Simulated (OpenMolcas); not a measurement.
## Tm³⁺: multiconfigurational calculation

Tm³⁺, among 8 point charges of −2 e at 2.93 Å, hexagonal bipyramid (D6h), axial distortion 0.91, whose field is part of the energies. Computed at this level: state-averaged SS-CASPT2, IPEA shift 0.25, imaginary shift 0.1 hartree, closed shells 5s 5p correlated, active space 12 electrons in the shell 4f, basis ANO-RCC-VDZP, DKH2 scalar Hamiltonian, spin-orbit coupling by RASSI with atomic mean-field integrals (OpenMolcas).

### Input
```
&GATEWAY
Coord
1

Tm 0.0 0.0 0.0
Basis=ANO-RCC-VDZP
Group=XYZ
NoMove
AngMom=0.0 0.0 0.0
AMFI
XField
4 Angstrom 0
2.930000 0.000000 0.000000 -2.000000
1.465000 2.537454 0.000000 -2.000000
1.465000 -2.537454 0.000000 -2.000000
0.000000 0.000000 2.666300 -2.000000
&SEWARD
&RASSCF
FileOrb=start.orb
Symmetry=1
Spin=3
nActEl=12 0 0
Inactive=15 12
Ras2=0 7
CIRoot=21 21 1
SDav=21
CIMx=300
Iter=120 100
PrWF=0.3
OrbListing=Nothing
MaxOrb=0
>>> COPY $Project.JobIph JOB001
&RASSCF
FileOrb=start.orb
Symmetry=1
Spin=1
nActEl=12 0 0
Inactive=15 12
Ras2=0 7
CIRoot=28 28 1
SDav=28
CIMx=300
Iter=120 100
PrWF=0.3
OrbListing=Nothing
MaxOrb=0
CIOnly
>>> COPY $Project.JobIph JOB002
&RASSI
NrOfJobIphs=2 21 27
1 2 3 4 5 6 7 8 9 10 11 12 13 14 15 16 17 18 19 20 21
1 2 3 4 5 6 7 8 9 10 11 12 13 14 15 16 17 18 19 20 21 22 23 24 25 26 27
IphNames
JOB001
JOB002
EJob
SpinOrbit
DIPRint=1.0
SOCoupling=1000.0
Subsets=2
Property=9
'ANGMOM' 1 'ANGMOM' 2 'ANGMOM' 3 'MLTPL  1' 1 'MLTPL  1' 2 'MLTPL  1' 3
'AMFI' 1 'AMFI' 2 'AMFI' 3
SOProperty=3
'ANGMOM' 1 'ANGMOM' 2 'ANGMOM' 3
>>> COPY JOB001 $Project.JobIph
&CASPT2
Multistate=21 1 2 3 4 5 6 7 8 9 10 11 12 13 14 15 16 17 18 19 20 21
NoMult
Frozen=14 9
IPEA=0.25
Imaginary=0.1
MaxIter=60
WThr=0.0 0.3 0.05
PrWF=0.5
NoMix
>>> COPY JOB002 $Project.JobIph
&CASPT2
Multistate=27 1 2 3 4 5 6 7 8 9 10 11 12 13 14 15 16 17 18 19 20 21 22
23 24 25 26 27
NoMult
Frozen=14 9
IPEA=0.25
Imaginary=0.1
MaxIter=60
WThr=0.0 0.3 0.05
PrWF=0.5
NoMix
```

The file start.orb holds starting orbitals from an earlier step. A driver script formed the levels outside the program, from RASSI's spin-orbit matrix and the CASPT2 energies (for multi-state variants, the effective Hamiltonian), averaged over the components of each term or state. The log and the time are those of the CASPT2 step.

Hardware: 1 CPU thread, shared host.

Command:
```bash
OMP_NUM_THREADS=1 MOLCAS_MEM=2252 MOLCAS_PROJECT=a pymolcas a.inp > a.log  # once for each step of the input, in one work folder
```

### Output (extracts)
```
--- CASPT2 ---
Orbital specifications:
      -----------------------

      Symmetry species                           1   2
                                                ag  au
      Frozen orbitals                           14   9
      Inactive orbitals                          1   3
      Active orbitals                            0   7
      Secondary orbitals                        21  13
      Deleted orbitals                           0   0
      Number of basis functions                 36  32
Type of calculation                        SS-CASPT2
      Fock operator                              state-specific
      IPEA shift                                 0.25
      Real shift                                 0.00
      Imaginary shift                            0.10
      The input orbitals will be transformed to quasi-canonical
Reference energy:      -13562.2576130210
      E2 (Non-variational):      -0.8346575076
      Shift correction:          -0.0002361510
      E2 (Variational):          -0.8348936586
      Total energy:          -13563.0925066796
      Residual norm:              0.0000000553
      Reference weight:           0.88789
      Contributions to the CASPT2 correlation energy
      Active & Virtual Only:         -0.4210978988
      One Inactive Excited:          -0.2677195336
      Two Inactive Excited:          -0.1458400752
Reference energy:      -13562.2576130210
      E2 (Non-variational):      -0.8346447764
      Shift correction:          -0.0002361291
      E2 (Variational):          -0.8348809055
      Total energy:          -13563.0924939265
      Residual norm:              0.0000000553
      Reference weight:           0.88790
      Contributions to the CASPT2 correlation energy
      Active & Virtual Only:         -0.4210954450
      One Inactive Excited:          -0.2677092695
      Two Inactive Excited:          -0.1458400619
::    CASPT2 Root  1     Total energy: -13563.09250668
::    CASPT2 Root  2     Total energy: -13563.09249393
::    CASPT2 Root  3     Total energy: -13563.09262654
::    CASPT2 Root  4     Total energy: -13563.09262606
::    CASPT2 Root  5     Total energy: -13563.09157014
::    CASPT2 Root  6     Total energy: -13563.09141574
::    CASPT2 Root  7     Total energy: -13563.09157343
::    CASPT2 Root  8     Total energy: -13563.09147585
::    CASPT2 Root  9     Total energy: -13563.09098403
::    CASPT2 Root 10     Total energy: -13563.09094286
::    CASPT2 Root 11     Total energy: -13563.09035281
::    CASPT2 Root 12     Total energy: -13563.06217882
::    CASPT2 Root 13     Total energy: -13563.06216783
::    CASPT2 Root 14     Total energy: -13563.06198261
::    CASPT2 Root 15     Total energy: -13563.06181688
::    CASPT2 Root 16     Total energy: -13563.06108505
::    CASPT2 Root 17     Total energy: -13563.06126503
::    CASPT2 Root 18     Total energy: -13563.06119858
::    CASPT2 Root 19     Total energy: -13562.94283446
::    CASPT2 Root 20     Total energy: -13562.94140834
::    CASPT2 Root 21     Total energy: -13562.94140903
--- CASPT2 ---
Orbital specifications:
      -----------------------

      Symmetry species                           1   2
                                                ag  au
      Frozen orbitals                           14   9
      Inactive orbitals                          1   3
      Active orbitals                            0   7
      Secondary orbitals                        21  13
      Deleted orbitals                           0   0
      Number of basis functions                 36  32
Type of calculation                        SS-CASPT2
      Fock operator                              state-specific
      IPEA shift                                 0.25
      Real shift                                 0.00
      Imaginary shift                            0.10
      The input orbitals will be transformed to quasi-canonical
Reference energy:      -13562.2166416828
      E2 (Non-variational):      -0.8325063556
      Shift correction:          -0.0002354436
      E2 (Variational):          -0.8327417992
      Total energy:          -13563.0493834820
      Residual norm:              0.0000001817
      Reference weight:           0.88853
      Contributions to the CASPT2 correlation energy
      Active & Virtual Only:         -0.4199768333
      One Inactive Excited:          -0.2667021267
      Two Inactive Excited:          -0.1458273955
Reference energy:      -13562.2164868962
      E2 (Non-variational):      -0.8324623712
      Shift correction:          -0.0002354244
      E2 (Variational):          -0.8326977956
      Total energy:          -13563.0491846918
      Residual norm:              0.0000001818
      Reference weight:           0.88854
      Contributions to the CASPT2 correlation energy
      Active & Virtual Only:         -0.4199405988
      One Inactive Excited:          -0.2666934714
      Two Inactive Excited:          -0.1458283010
::    CASPT2 Root  1     Total energy: -13563.04938348
::    CASPT2 Root  2     Total energy: -13563.04918469
::    CASPT2 Root  3     Total energy: -13563.04886978
::    CASPT2 Root  4     Total energy: -13563.04897322
::    CASPT2 Root  5     Total energy: -13563.05232460
::    CASPT2 Root  6     Total energy: -13563.05240567
::    CASPT2 Root  7     Total energy: -13563.05133434
::    CASPT2 Root  8     Total energy: -13563.05133426
::    CASPT2 Root  9     Total energy: -13563.04965910
::    CASPT2 Root 10     Total energy: -13562.97697982
::    CASPT2 Root 11     Total energy: -13562.97598985
::    CASPT2 Root 12     Total energy: -13562.97599106
::    CASPT2 Root 13     Total energy: -13562.97554976
::    CASPT2 Root 14     Total energy: -13562.97548685
::    CASPT2 Root 15     Total energy: -13562.94331333
::    CASPT2 Root 16     Total energy: -13562.94332625
::    CASPT2 Root 17     Total energy: -13562.94659213
::    CASPT2 Root 18     Total energy: -13562.94659197
::    CASPT2 Root 19     Total energy: -13562.94635941
::    CASPT2 Root 20     Total energy: -13562.94629758
::    CASPT2 Root 21     Total energy: -13562.94403514
::    CASPT2 Root 22     Total energy: -13562.94237680
::    CASPT2 Root 23     Total energy: -13562.94239786
::    CASPT2 Root 24     Total energy: -13562.94653559
::    CASPT2 Root 25     Total energy: -13562.94527819
::    CASPT2 Root 26     Total energy: -13562.94516677
::    CASPT2 Root 27     Total energy: -13562.94650293
```

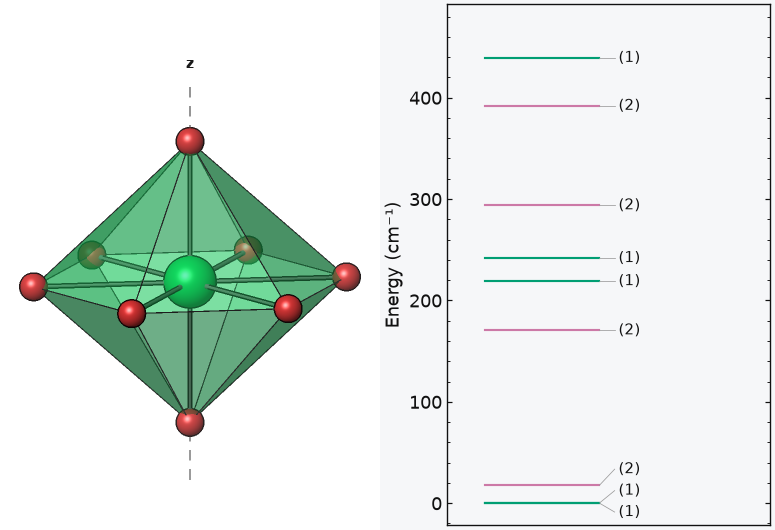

**Figure 1.** Tm³⁺ (4f¹²) among 8 point charges of −2 e at 2.93 Å, arranged as: hexagonal bipyramid (D6h), axial distortion 0.91, with its levels. Labels give the representation in O, Td, D4 or D3 as the site allows (double group for half-integer spin) where it could be assigned and, in brackets, the degeneracy; spin-free states, where drawn, share the zero of the spin-orbit levels. The ground level is non-degenerate, 99 % from states of spin multiplicity 3 (of the 28 states of multiplicity 1, 27 enter the spin-orbit step), effective J = 6.00, with |mJ| = 6 the largest share (100 %). The next level lies only 0.11 cm⁻¹ higher, so the two form a quasi-doublet; the first real gap is 18 cm⁻¹. The lowest J multiplet spreads over 439 cm⁻¹.

### Summary

| quantity | value |
| --- | --- |
| outcome | converged |
| energy of the lowest spin-free term | −13563.09263 hartree |
| energy of the lowest spin-orbit level | −13563.12478 hartree |
| CASPT2 correlation energy | −0.8350 hartree |
| largest spread among components of a term | 36.4 cm⁻¹ |
| lowest reference weight | 0.885 |
| wall time | 8.4 s |

### Remarks

To bear in mind: point charges have no covalency.
